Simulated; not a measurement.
# SrPtAs: phonon widths from electron–phonon coupling

SrPtAs in the hexagonal space group P6₃/mmc; a = 4.239 Å and c = 8.912 Å. Computed with PBEsol: phonons by linear response on 3 × 3 × 2 wavevectors and couplings interpolated to an 18 × 18 × 8 mesh, at the computed lattice constants. The area of each dot shows the half width of that phonon.

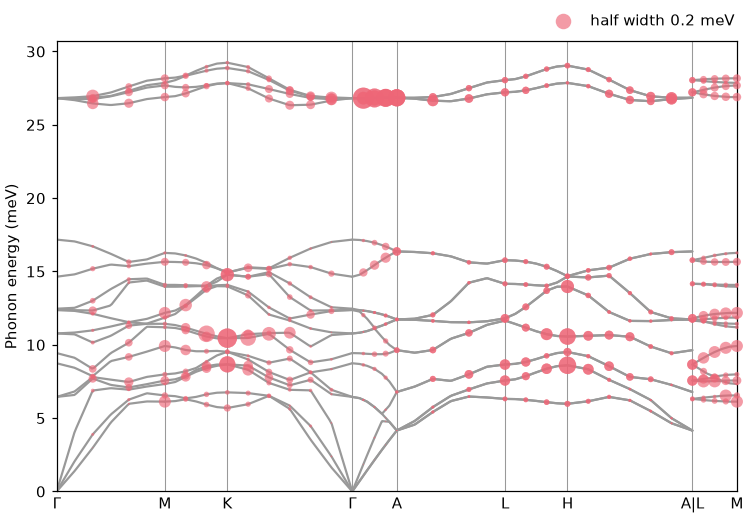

Phonons decay into electron–hole pairs, which gives them a width. The largest half width on these lines is 0.37 meV, for a phonon of 26.8 meV between Γ and A, about 25 % of the way from Γ. Dots stand at the 31 wavevectors for which widths are at hand; bare stretches of the lines say nothing on damping. Summed over the whole zone the coupling constant is λ = 0.86. Halving the mesh of the coupling within this run changes λ by 7 %, so it is settled no better than that.

Spin–orbit coupling is left out; with Pt in the crystal it can change these values noticeably.

The run (DFPT phonons and electron-phonon coupling, PBEsol, SrAsPt, 6 atoms, k-mesh 9×9×4, cutoff 420 eV, q-mesh 3×3×2, dense mesh 18×18×8) took 74 s on 1 × NVIDIA GB200 with 16 threads of Arm Neoverse V2, shared host.
